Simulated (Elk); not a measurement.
System: TaRu, space group Cmmm (No. 65).

Starting cell:
```xyz
2
Lattice="1.6541 -2.3416 0.0000 1.6541 2.3416 0.0000 0.0000 0.0000 4.1624" Properties=species:S:1:pos:R:3 pbc="T T T"
Ta    1.6541    0.0000    2.0812
Ru    0.0000    0.0000    0.0000
```

Computed with Elk 11.2.3 (patched build): all-electron LAPW DFT, no spin polarisation; energies at scaled volumes of the given cell, shape and fractions fixed, counted from the fit's minimum, third-order Birch-Murnaghan fit. Level: PBEsol.

```tsv
setting	value
k mesh	10×10×7
occupations	Fermi–Dirac
smearing width	0.05 eV
potentials	APW+lo converged
program settings	rgkmax 10
```

Describe the result: the energy against volume. The volume takes the values 15.15, 15.48, 15.80, 16.12, 16.44, 16.77, 17.09 Å³/atom.

A third-order Birch–Murnaghan fit gives V0 = 15.55 Å³/atom, B0 = 262 GPa and B′ = 4.3. The energy is 9 meV/atom at volume 15.15 Å³/atom and 105 meV/atom at 17.09 Å³/atom; the lowest computed point is at volume 15.48 Å³/atom (0 meV/atom), in a single well.

```json
{"volume (Å³/atom)": "15.15", "energy (meV/atom)": "9"}
{"volume (Å³/atom)": "15.48", "energy (meV/atom)": "0"}
{"volume (Å³/atom)": "15.80", "energy (meV/atom)": "3"}
{"volume (Å³/atom)": "16.12", "energy (meV/atom)": "16"}
{"volume (Å³/atom)": "16.44", "energy (meV/atom)": "38"}
{"volume (Å³/atom)": "16.77", "energy (meV/atom)": "68"}
{"volume (Å³/atom)": "17.09", "energy (meV/atom)": "105"}
```

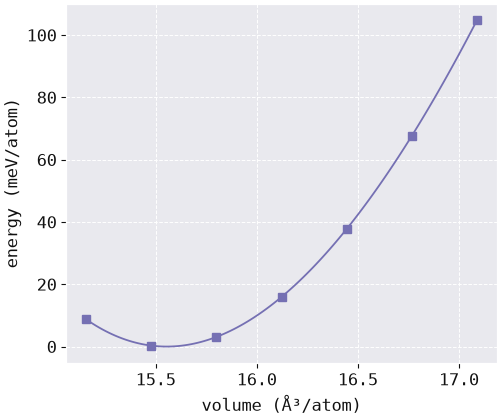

Keep in mind: shape and atomic fractions are frozen while scaling, which makes layered, chain and framework solids too stiff.

Cost: the PBEsol equation of state behind this (2 atoms in its input) needed 28 min of wall time on 2 threads of Arm Neoverse V2. The command was `OMP_NUM_THREADS=2 elk`. The host was shared with other jobs.
